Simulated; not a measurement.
# Atomic motion in the optical modes of PbF₂

Fluorocronite (PbF₂) in the cubic space group Fm3̄m, a = 6.001 Å. The arrows show how the atoms move in one of the vibrations at the zone centre; half a period later all arrows turn round. Modes computed with PBE by linear response on a 2 × 2 × 2 mesh of wavevectors, at the computed lattice constants.

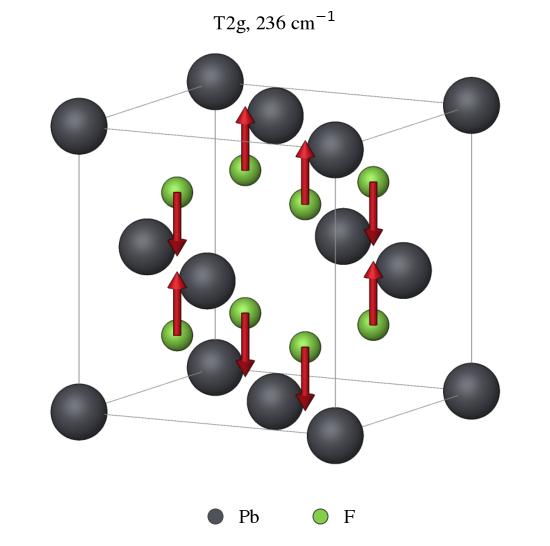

The T2g mode at 236 cm⁻¹ is threefold, so the motion can also point elsewhere; in it only F atoms move.

Measured cost: 9.1 s on 4 threads of Arm Neoverse V2, shared host (DFPT phonons, PBE, PbF2, 3 atoms, k-mesh 6×6×6, cutoff 420 eV, q-mesh 2×2×2).
